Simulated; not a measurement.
The compound is KTiS2 (R-3m).

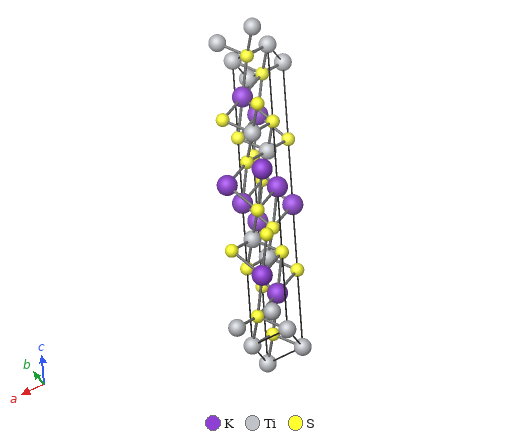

The structure (potassium purple, titanium light grey, sulfur yellow). Bonds to atoms that aren't drawn are left out. 1×2×1 conventional cells are drawn. Some periodic images of atoms are drawn too.

```
K Ti S
1.0
     3.34958    5.93940    3.34958
     3.34958    3.34958    5.93940
     5.93940    3.34958    3.34958
K Ti S
1 1 2
Cartesian
  6.3193 6.3193 6.3193
  0.0000 0.0000 0.0000
  9.2195 9.2195 9.2195
  3.4191 3.4191 3.4191
```

The cell and positions are those that the Materials Project relaxed with its own functionals (PBE, PBE+U or r2SCAN), kept fixed. PAW set soft_2, made with PBE.

A constrained-RPA run (non-magnetic LDA; Ti t2g, bands v1 to c2, 6×6×6 mesh, medium accuracy) builds 3 functions on bands 1.5 eV wide, with 1.0 electrons in the window. The bare on-site interaction is 13.2 eV and the bare J 0.45 eV.

Question: What U and J survive the screening?

On the Ti t2g shell, U = 2.45 eV (19 % of the bare value), U′ = 1.77 eV, J = 0.33 eV.

The parent state is non-magnetic and the interaction static (zero frequency); U depends on the window and the orbitals, so it belongs to this model alone.

Measured cost: 13 min on 4 threads of Arm Neoverse V2, shared host (SCF and constrained RPA, LDA, KTiS2, 4 atoms, k-mesh 12×12×12, cutoff 420 eV, screening k-mesh 6×6×6).

[Paths, hosts, dates, memory and timing lines, banners, echoed tables and standing remarks are left out of the program output.]

[Logs are printed without paths, hosts, clocks, repeated set-up lines and the standing remarks that a program may print on its own settings, such as how far it seeks lower states.]

[Runs of the session that timed out or met a known fault of the program may be left out.]

[Hosts, paths, dates, database ids (printed as entryN), source tags and the programs' standing remarks are cut or masked in the printed files.]
